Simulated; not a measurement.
**ZrF (quartet): PBE, BLYP, r2SCAN, B97M-V, PBE0, B3LYP over vertical spin and charge gaps, def2-QZVPP**

Aim: run ZrF (quartet) with these functionals over vertical spin and charge gaps, and hold them against the top wave-function level at the same points.

Computed with an electronic-structure code, Gaussian basis. Level: def2-QZVPP, all electrons in the functionals.

The runs, in order: PBE, BLYP, r2SCAN, B97M-V, PBE0, B3LYP, at charge 0, quartet; charge 0, doublet; charge 0, sextet; charge 1, triplet; charge 1, quintet.

## (1) The geometry

The geometry is a PBE0/def2-TZVP stationary point (not a proven minimum). No spin-orbit coupling is included. Elements past krypton take def2 core potentials.

2 atoms, charge 0, spin multiplicity 4.

Atoms are counted from 1 here; the program's logs count them from 0.

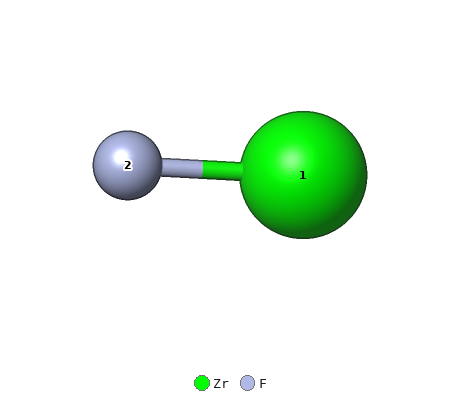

The structure; zirconium green, fluorine light blue; atoms are numbered from 1 in the order of the file.

No dispersion term is added; B97M-V holds VV10 nonlocal correlation. B3LYP takes the VWN-RPA correlation.

The geometry shown and the zero of energy belong to the point charge 0, quartet. The yardstick, UCCSD(T), and other wave-function levels (R restricted, U unrestricted, valence and pair active spaces) come from earlier runs.

## (2) PBE, charge 0, quartet

The input, in.yaml:

```yaml
crystal:
  periodic: [false, false, false]
  atoms:
    - {symbol: Zr, position_ang: [0.000000, 0.000000, 0.000000]}
    - {symbol: F, position_ang: [0.000000, 0.000000, 1.888800]}
basis:
  gaussian: {orbitals: "def2-QZVPP.json"}
magnetization: {spin_polarized: true, initial_magnetization: 3}
hamiltonian: {xc: {name: PBE}}
output: {orbitals: {seedname: orbitals}}
```

The run is started by

```console
> dft run in.yaml --threads 2 --pin off --events-out ev --progress --plain --max-ram 23808MiB --backend cuda --devices 0, --max-vram 18GiB
```

The program printed (excerpt; [...] marks lines left out):

```text
Functional definition: PBE
  name "PBE"
  cite "Perdew, Burke & Ernzerhof, Phys. Rev. Lett. 77, 3865 (1996) doi:10.1103/PhysRevLett.77.3865"
  parent pbe
[...]
557 factors; their error is unknown
[...]
mean field -3995.40991915 eV, -146.8286063427 hartree, gradient 6.8e-6 eV, S^2 3.753049; 15 other end points of the search recorded, 0 dependent functions left out
reference -3995.40996459 eV, -146.8286080124 hartree; 12, 9 occupied and 126, 129 virtual orbitals, 557 factors
Total energy: -3995.40996459 eV, -146.8286080124 hartree
```

Run time: 7 s. Hardware: 1 × H100 (card shared with other runs) with 2 threads of AMD EPYC 7R13, shared host; peak host memory 0.81 GiB.

From the report: ⟨S²⟩ of the determinant 3.753 (pure quartet: 3.75).

## (3) PBE, charge 0, doublet

in.yaml: that of step 2 with these lines changed.

```diff
@@ -7,3 +7,3 @@
   gaussian: {orbitals: "def2-QZVPP.json"}
-magnetization: {spin_polarized: true, initial_magnetization: 3}
+magnetization: {spin_polarized: true, initial_magnetization: 1}
 hamiltonian: {xc: {name: PBE}}
```

Same command.

The program printed (excerpt; [...] marks lines left out):

```text
Functional definition: PBE
  name "PBE"
  cite "Perdew, Burke & Ernzerhof, Phys. Rev. Lett. 77, 3865 (1996) doi:10.1103/PhysRevLett.77.3865"
  parent pbe
[...]
557 factors; their error is unknown
[...]
mean field -3995.42239362 eV, -146.8290647708 hartree, gradient 1.5e-6 eV, S^2 1.266367; 21 other end points of the search recorded, 0 dependent functions left out
reference -3995.42243177 eV, -146.8290661731 hartree; 11, 10 occupied and 127, 128 virtual orbitals, 557 factors
Total energy: -3995.42243177 eV, -146.8290661731 hartree
```

It took 43 s on 1 × H100 (card shared with other runs) with 2 threads of AMD EPYC 7R13, shared host; peak host memory 0.81 GiB.

From the report: ⟨S²⟩ of the determinant 1.266 (pure doublet: 0.75). The determinant is far from a pure spin state, so its energy mixes those of several spin states (harmless only where they are near-degenerate, as at dissociation).

From charge 0, quartet: -0.012 eV.

## (4) PBE, charge 0, sextet

in.yaml: that of step 3 with these lines changed.

```diff
@@ -7,3 +7,3 @@
   gaussian: {orbitals: "def2-QZVPP.json"}
-magnetization: {spin_polarized: true, initial_magnetization: 1}
+magnetization: {spin_polarized: true, initial_magnetization: 5}
 hamiltonian: {xc: {name: PBE}}
```

Launched as before.

The program printed (excerpt; [...] marks lines left out):

```text
Functional definition: PBE
  name "PBE"
  cite "Perdew, Burke & Ernzerhof, Phys. Rev. Lett. 77, 3865 (1996) doi:10.1103/PhysRevLett.77.3865"
  parent pbe
[...]
557 factors; their error is unknown
[...]
mean field -3986.62884075 eV, -146.5059076634 hartree, gradient 1.8e-6 eV, S^2 8.752057; 10 other end points of the search recorded, 0 dependent functions left out
reference -3986.62888634 eV, -146.5059093388 hartree; 13, 8 occupied and 125, 130 virtual orbitals, 557 factors
Total energy: -3986.62888634 eV, -146.5059093388 hartree
```

Wall time 4.5 s (1 × H100 (card shared with other runs) with 2 threads of AMD EPYC 7R13, shared host); peak host memory 0.82 GiB.

From the report: ⟨S²⟩ of the determinant 8.752 (pure sextet: 8.75).

From charge 0, quartet: +8.781 eV.

## (5) PBE, charge 1, triplet

in.yaml: that of step 4 with these lines changed.

```diff
@@ -7,3 +7,4 @@
   gaussian: {orbitals: "def2-QZVPP.json"}
-magnetization: {spin_polarized: true, initial_magnetization: 5}
+total_charge: 1
+magnetization: {spin_polarized: true, initial_magnetization: 2}
 hamiltonian: {xc: {name: PBE}}
```

Same command.

The program printed (excerpt; [...] marks lines left out):

```text
Functional definition: PBE
  name "PBE"
  cite "Perdew, Burke & Ernzerhof, Phys. Rev. Lett. 77, 3865 (1996) doi:10.1103/PhysRevLett.77.3865"
  parent pbe
[...]
557 factors; their error is unknown
[...]
mean field -3988.68010524 eV, -146.5812902429 hartree, gradient 8.9e-6 eV, S^2 2.002803; 12 other end points of the search recorded, 0 dependent functions left out
reference -3988.68014983 eV, -146.5812918819 hartree; 11, 9 occupied and 127, 129 virtual orbitals, 557 factors
Total energy: -3988.68014983 eV, -146.5812918819 hartree
```

Wall time 4.6 s (1 × H100 (card shared with other runs) with 2 threads of AMD EPYC 7R13, shared host); peak host memory 0.81 GiB.

From the report: ⟨S²⟩ of the determinant 2.003 (pure triplet: 2.00).

From charge 0, quartet: +6.730 eV.

## (6) PBE, charge 1, quintet

in.yaml: that of step 5 with these lines changed.

```diff
@@ -8,3 +8,3 @@
 total_charge: 1
-magnetization: {spin_polarized: true, initial_magnetization: 2}
+magnetization: {spin_polarized: true, initial_magnetization: 4}
 hamiltonian: {xc: {name: PBE}}
```

Same command.

The program printed (excerpt; [...] marks lines left out):

```text
Functional definition: PBE
  name "PBE"
  cite "Perdew, Burke & Ernzerhof, Phys. Rev. Lett. 77, 3865 (1996) doi:10.1103/PhysRevLett.77.3865"
  parent pbe
[...]
557 factors; their error is unknown
[...]
mean field -3981.07824631 eV, -146.3019270802 hartree, gradient 7.4e-6 eV, S^2 6.002019; 3 other end points of the search recorded, 0 dependent functions left out
reference -3981.07829730 eV, -146.3019289539 hartree; 12, 8 occupied and 126, 130 virtual orbitals, 557 factors
Total energy: -3981.07829730 eV, -146.3019289539 hartree
```

Run time: 5.5 s. Hardware: 1 × H100 (card shared with other runs) with 2 threads of AMD EPYC 7R13, shared host; peak host memory 0.81 GiB.

From the report: ⟨S²⟩ of the determinant 6.002 (pure quintet: 6.00).

From charge 0, quartet: +14.332 eV.

## (7) BLYP, charge 0, quartet

The input, in.yaml:

```yaml
crystal:
  periodic: [false, false, false]
  atoms:
    - {symbol: Zr, position_ang: [0.000000, 0.000000, 0.000000]}
    - {symbol: F, position_ang: [0.000000, 0.000000, 1.888800]}
basis:
  gaussian: {orbitals: "def2-QZVPP.json"}
magnetization: {spin_polarized: true, initial_magnetization: 3}
hamiltonian: {xc: {name: BLYP}}
```

Same command.

The program printed (excerpt; [...] marks lines left out):

```text
Functional definition: BLYP
  name "BLYP"
  cite "Becke, Phys. Rev. A 38, 3098 (1988) doi:10.1103/PhysRevA.38.3098"
  cite "Lee, Yang & Parr, Phys. Rev. B 37, 785 (1988) doi:10.1103/PhysRevB.37.785"
[...]
557 factors; their error is unknown
[...]
mean field -3996.73694789 eV, -146.8773737495 hartree, gradient 1.3e-5 eV, S^2 3.751595; 17 other end points of the search recorded, 0 dependent functions left out
reference -3996.73720050 eV, -146.8773830327 hartree; 12, 9 occupied and 126, 129 virtual orbitals, 557 factors
Total energy: -3996.73720050 eV, -146.8773830327 hartree
```

Wall time 6.5 s (1 × H100 (card shared with other runs) with 2 threads of AMD EPYC 7R13, shared host); peak host memory 0.81 GiB.

From the report: ⟨S²⟩ of the determinant 3.752 (pure quartet: 3.75).

## (8) BLYP, charge 0, doublet

in.yaml: that of step 7 with these lines changed.

```diff
@@ -7,3 +7,3 @@
   gaussian: {orbitals: "def2-QZVPP.json"}
-magnetization: {spin_polarized: true, initial_magnetization: 3}
+magnetization: {spin_polarized: true, initial_magnetization: 1}
 hamiltonian: {xc: {name: BLYP}}
```

The command is unchanged.

The program printed (excerpt; [...] marks lines left out):

```text
Functional definition: BLYP
  name "BLYP"
  cite "Becke, Phys. Rev. A 38, 3098 (1988) doi:10.1103/PhysRevA.38.3098"
  cite "Lee, Yang & Parr, Phys. Rev. B 37, 785 (1988) doi:10.1103/PhysRevB.37.785"
[...]
557 factors; their error is unknown
[...]
mean field -3996.97338958 eV, -146.8860628212 hartree, gradient 2.0e-6 eV, S^2 1.093193; 21 other end points of the search recorded, 0 dependent functions left out
reference -3996.97363134 eV, -146.8860717058 hartree; 11, 10 occupied and 127, 128 virtual orbitals, 557 factors
Total energy: -3996.97363134 eV, -146.8860717058 hartree
```

It took 25 s on 1 × H100 (card shared with other runs) with 2 threads of AMD EPYC 7R13, shared host; peak host memory 0.82 GiB.

From the report: ⟨S²⟩ of the determinant 1.093 (pure doublet: 0.75).

From charge 0, quartet: -0.236 eV.

## (9) BLYP, charge 0, sextet

in.yaml: that of step 8 with these lines changed.

```diff
@@ -7,3 +7,3 @@
   gaussian: {orbitals: "def2-QZVPP.json"}
-magnetization: {spin_polarized: true, initial_magnetization: 1}
+magnetization: {spin_polarized: true, initial_magnetization: 5}
 hamiltonian: {xc: {name: BLYP}}
```

Launched as before.

The program printed (excerpt; [...] marks lines left out):

```text
Functional definition: BLYP
  name "BLYP"
  cite "Becke, Phys. Rev. A 38, 3098 (1988) doi:10.1103/PhysRevA.38.3098"
  cite "Lee, Yang & Parr, Phys. Rev. B 37, 785 (1988) doi:10.1103/PhysRevB.37.785"
[...]
557 factors; their error is unknown
[...]
mean field -3987.77667445 eV, -146.5480897740 hartree, gradient 5.5e-6 eV, S^2 8.751778; 10 other end points of the search recorded, 0 dependent functions left out
reference -3987.77693682 eV, -146.5480994158 hartree; 13, 8 occupied and 125, 130 virtual orbitals, 557 factors
Total energy: -3987.77693682 eV, -146.5480994158 hartree
```

Run time: 4.7 s. Hardware: 1 × H100 (card shared with other runs) with 2 threads of AMD EPYC 7R13, shared host; peak host memory 0.82 GiB.

From the report: ⟨S²⟩ of the determinant 8.752 (pure sextet: 8.75).

From charge 0, quartet: +8.960 eV.

## (10) BLYP, charge 1, triplet

in.yaml: that of step 9 with these lines changed.

```diff
@@ -7,3 +7,4 @@
   gaussian: {orbitals: "def2-QZVPP.json"}
-magnetization: {spin_polarized: true, initial_magnetization: 5}
+total_charge: 1
+magnetization: {spin_polarized: true, initial_magnetization: 2}
 hamiltonian: {xc: {name: BLYP}}
```

Launched as before.

The program printed (excerpt; [...] marks lines left out):

```text
Functional definition: BLYP
  name "BLYP"
  cite "Becke, Phys. Rev. A 38, 3098 (1988) doi:10.1103/PhysRevA.38.3098"
  cite "Lee, Yang & Parr, Phys. Rev. B 37, 785 (1988) doi:10.1103/PhysRevB.37.785"
[...]
557 factors; their error is unknown
[...]
mean field -3990.21636492 eV, -146.6377467452 hartree, gradient 7.8e-6 eV, S^2 2.001574; 14 other end points of the search recorded, 0 dependent functions left out
reference -3990.21661719 eV, -146.6377560156 hartree; 11, 9 occupied and 127, 129 virtual orbitals, 557 factors
Total energy: -3990.21661719 eV, -146.6377560156 hartree
```

Run time: 16 s. Hardware: 1 × H100 (card shared with other runs) with 2 threads of AMD EPYC 7R13, shared host; peak host memory 0.8 GiB.

From the report: ⟨S²⟩ of the determinant 2.002 (pure triplet: 2.00).

From charge 0, quartet: +6.521 eV.

## (11) BLYP, charge 1, quintet

in.yaml: that of step 10 with these lines changed.

```diff
@@ -8,3 +8,3 @@
 total_charge: 1
-magnetization: {spin_polarized: true, initial_magnetization: 2}
+magnetization: {spin_polarized: true, initial_magnetization: 4}
 hamiltonian: {xc: {name: BLYP}}
```

Same command.

The program printed (excerpt; [...] marks lines left out):

```text
Functional definition: BLYP
  name "BLYP"
  cite "Becke, Phys. Rev. A 38, 3098 (1988) doi:10.1103/PhysRevA.38.3098"
  cite "Lee, Yang & Parr, Phys. Rev. B 37, 785 (1988) doi:10.1103/PhysRevB.37.785"
[...]
557 factors; their error is unknown
[...]
mean field -3982.48627428 eV, -146.3536711536 hartree, gradient 1.9e-6 eV, S^2 6.001848; 25 other end points of the search recorded, 0 dependent functions left out
reference -3982.48654209 eV, -146.3536809955 hartree; 12, 8 occupied and 126, 130 virtual orbitals, 557 factors
Total energy: -3982.48654209 eV, -146.3536809955 hartree
```

It took 11 s on 1 × H100 (card shared with other runs) with 2 threads of AMD EPYC 7R13, shared host; peak host memory 0.82 GiB.

From the report: ⟨S²⟩ of the determinant 6.002 (pure quintet: 6.00).

From charge 0, quartet: +14.251 eV.

## (12) r2SCAN, charge 0, quartet

The input, in.yaml:

```yaml
crystal:
  periodic: [false, false, false]
  atoms:
    - {symbol: Zr, position_ang: [0.000000, 0.000000, 0.000000]}
    - {symbol: F, position_ang: [0.000000, 0.000000, 1.888800]}
basis:
  gaussian: {orbitals: "def2-QZVPP.json"}
magnetization: {spin_polarized: true, initial_magnetization: 3}
hamiltonian: {xc: {name: r2SCAN}}
```

Same command.

The program printed (excerpt; [...] marks lines left out):

```text
Functional definition: r2SCAN
  name "r2SCAN"
  cite "Furness, Kaplan, Ning, Perdew & Sun, J. Phys. Chem. Lett. 11, 8208 (2020) doi:10.1021/acs.jpclett.0c02405"
  cite "Furness, Kaplan, Ning, Perdew & Sun, J. Phys. Chem. Lett. 11, 9248 (2020) doi:10.1021/acs.jpclett.0c03077"
  parent r2scan
[...]
557 factors; their error is unknown
[...]
mean field -3997.20894866 eV, -146.8947194576 hartree, gradient 2.8e-5 eV, S^2 3.754631; 16 other end points of the search recorded, 0 dependent functions left out
reference -3997.20897159 eV, -146.8947203005 hartree; 12, 9 occupied and 126, 129 virtual orbitals, 557 factors
Total energy: -3997.20897159 eV, -146.8947203005 hartree
```

It took 7 s on 1 × H100 (card shared with other runs) with 2 threads of AMD EPYC 7R13, shared host; peak host memory 0.85 GiB.

From the report: ⟨S²⟩ of the determinant 3.755 (pure quartet: 3.75).

## (13) r2SCAN, charge 0, doublet

in.yaml: that of step 12 with these lines changed.

```diff
@@ -7,3 +7,3 @@
   gaussian: {orbitals: "def2-QZVPP.json"}
-magnetization: {spin_polarized: true, initial_magnetization: 3}
+magnetization: {spin_polarized: true, initial_magnetization: 1}
 hamiltonian: {xc: {name: r2SCAN}}
```

The command is unchanged.

The program printed (excerpt; [...] marks lines left out):

```text
Functional definition: r2SCAN
  name "r2SCAN"
  cite "Furness, Kaplan, Ning, Perdew & Sun, J. Phys. Chem. Lett. 11, 8208 (2020) doi:10.1021/acs.jpclett.0c02405"
  cite "Furness, Kaplan, Ning, Perdew & Sun, J. Phys. Chem. Lett. 11, 9248 (2020) doi:10.1021/acs.jpclett.0c03077"
  parent r2scan
[...]
557 factors; their error is unknown
[...]
mean field -3997.14749752 eV, -146.8924611700 hartree, gradient 3.4e-6 eV, S^2 1.450252; 28 other end points of the search recorded, 0 dependent functions left out
reference -3997.14752623 eV, -146.8924622250 hartree; 11, 10 occupied and 127, 128 virtual orbitals, 557 factors
Total energy: -3997.14752623 eV, -146.8924622250 hartree
```

Run time: 19 s. Hardware: 1 × H100 (card shared with other runs) with 2 threads of AMD EPYC 7R13, shared host; peak host memory 0.86 GiB.

From the report: ⟨S²⟩ of the determinant 1.450 (pure doublet: 0.75). The determinant is far from a pure spin state, so its energy mixes those of several spin states (harmless only where they are near-degenerate, as at dissociation).

From charge 0, quartet: +0.061 eV.

## (14) r2SCAN, charge 0, sextet

in.yaml: that of step 13 with these lines changed.

```diff
@@ -7,3 +7,3 @@
   gaussian: {orbitals: "def2-QZVPP.json"}
-magnetization: {spin_polarized: true, initial_magnetization: 1}
+magnetization: {spin_polarized: true, initial_magnetization: 5}
 hamiltonian: {xc: {name: r2SCAN}}
```

Launched as before.

The program printed (excerpt; [...] marks lines left out):

```text
Functional definition: r2SCAN
  name "r2SCAN"
  cite "Furness, Kaplan, Ning, Perdew & Sun, J. Phys. Chem. Lett. 11, 8208 (2020) doi:10.1021/acs.jpclett.0c02405"
  cite "Furness, Kaplan, Ning, Perdew & Sun, J. Phys. Chem. Lett. 11, 9248 (2020) doi:10.1021/acs.jpclett.0c03077"
  parent r2scan
[...]
557 factors; their error is unknown
[...]
mean field -3988.66371894 eV, -146.5806880577 hartree, gradient 2.7e-6 eV, S^2 8.754368; 16 other end points of the search recorded, 0 dependent functions left out
reference -3988.66374269 eV, -146.5806889306 hartree; 13, 8 occupied and 125, 130 virtual orbitals, 557 factors
Total energy: -3988.66374269 eV, -146.5806889306 hartree
```

It took 15 s on 1 × H100 (card shared with other runs) with 2 threads of AMD EPYC 7R13, shared host; peak host memory 0.85 GiB.

From the report: ⟨S²⟩ of the determinant 8.754 (pure sextet: 8.75).

From charge 0, quartet: +8.545 eV.

## (15) r2SCAN, charge 1, triplet

in.yaml: that of step 14 with these lines changed.

```diff
@@ -7,3 +7,4 @@
   gaussian: {orbitals: "def2-QZVPP.json"}
-magnetization: {spin_polarized: true, initial_magnetization: 5}
+total_charge: 1
+magnetization: {spin_polarized: true, initial_magnetization: 2}
 hamiltonian: {xc: {name: r2SCAN}}
```

The command is unchanged.

The program printed (excerpt; [...] marks lines left out):

```text
Functional definition: r2SCAN
  name "r2SCAN"
  cite "Furness, Kaplan, Ning, Perdew & Sun, J. Phys. Chem. Lett. 11, 8208 (2020) doi:10.1021/acs.jpclett.0c02405"
  cite "Furness, Kaplan, Ning, Perdew & Sun, J. Phys. Chem. Lett. 11, 9248 (2020) doi:10.1021/acs.jpclett.0c03077"
  parent r2scan
[...]
557 factors; their error is unknown
[...]
mean field -3990.49618089 eV, -146.6480297921 hartree, gradient 1.2e-5 eV, S^2 2.004536; 20 other end points of the search recorded, 0 dependent functions left out
reference -3990.49619698 eV, -146.6480303834 hartree; 11, 9 occupied and 127, 129 virtual orbitals, 557 factors
Total energy: -3990.49619698 eV, -146.6480303834 hartree
```

It took 25 s on 1 × H100 (card shared with other runs) with 2 threads of AMD EPYC 7R13, shared host; peak host memory 0.85 GiB.

From the report: ⟨S²⟩ of the determinant 2.005 (pure triplet: 2.00).

From charge 0, quartet: +6.713 eV.

## (16) r2SCAN, charge 1, quintet

in.yaml: that of step 15 with these lines changed.

```diff
@@ -8,3 +8,3 @@
 total_charge: 1
-magnetization: {spin_polarized: true, initial_magnetization: 2}
+magnetization: {spin_polarized: true, initial_magnetization: 4}
 hamiltonian: {xc: {name: r2SCAN}}
```

Same command.

The program printed (excerpt; [...] marks lines left out):

```text
Functional definition: r2SCAN
  name "r2SCAN"
  cite "Furness, Kaplan, Ning, Perdew & Sun, J. Phys. Chem. Lett. 11, 8208 (2020) doi:10.1021/acs.jpclett.0c02405"
  cite "Furness, Kaplan, Ning, Perdew & Sun, J. Phys. Chem. Lett. 11, 9248 (2020) doi:10.1021/acs.jpclett.0c03077"
  parent r2scan
[...]
557 factors; their error is unknown
[...]
mean field -3983.27182838 eV, -146.3825397343 hartree, gradient 5.3e-6 eV, S^2 6.004325; 18 other end points of the search recorded, 0 dependent functions left out
reference -3983.27184808 eV, -146.3825404582 hartree; 12, 8 occupied and 126, 130 virtual orbitals, 557 factors
Total energy: -3983.27184808 eV, -146.3825404582 hartree
```

Wall time 12 s (1 × H100 (card shared with other runs) with 2 threads of AMD EPYC 7R13, shared host); peak host memory 0.86 GiB.

From the report: ⟨S²⟩ of the determinant 6.004 (pure quintet: 6.00).

From charge 0, quartet: +13.937 eV.

## (17) B97M-V, charge 0, quartet

The input, in.yaml:

```yaml
crystal:
  periodic: [false, false, false]
  atoms:
    - {symbol: Zr, position_ang: [0.000000, 0.000000, 0.000000]}
    - {symbol: F, position_ang: [0.000000, 0.000000, 1.888800]}
basis:
  gaussian: {orbitals: "def2-QZVPP.json"}
magnetization: {spin_polarized: true, initial_magnetization: 3}
hamiltonian: {xc: {name: B97M-V}}
```

The command is unchanged.

The program printed (excerpt; [...] marks lines left out):

```text
Functional definition: B97M-V
  name "B97M-V"
  cite "Mardirossian & Head-Gordon, J. Chem. Phys. 142, 074111 (2015) doi:10.1063/1.4907719"
  cite "Becke, J. Chem. Phys. 107, 8554 (1997) doi:10.1063/1.475007"
  cite "Vydrov & Van Voorhis, J. Chem. Phys. 133, 244103 (2010) doi:10.1063/1.3521275"
  # Of w^i u^j: cxij and so on, Table III.
[...]
  gx(w, u) = cx00 + cx01*u + cx02*u^2 + (cx10 + cx11*u)*w
[...]
  gos(w, u) = cos00 + cos01*u + cos03*u^3 + cos10*w + cos32*w^3*u^2
[...]
      + integral(e_c_pw_mod_opposite_spin*gos(b97_w_opposite, b97_u_opposite)) + vv10(b, c)
557 factors; their error is unknown
[...]
mean field -3996.81803231 eV, -146.8803535469 hartree, gradient 1.2e-5 eV, S^2 3.755554; 15 other end points of the search recorded, 0 dependent functions left out
reference -3996.81809740 eV, -146.8803559388 hartree; 12, 9 occupied and 126, 129 virtual orbitals, 557 factors
Total energy: -3996.81809740 eV, -146.8803559388 hartree
```

It took 40 s on 1 × H100 (card shared with other runs) with 2 threads of AMD EPYC 7R13, shared host; peak host memory 0.95 GiB.

From the report: ⟨S²⟩ of the determinant 3.756 (pure quartet: 3.75).

(Part 1 of 2 ends here.)
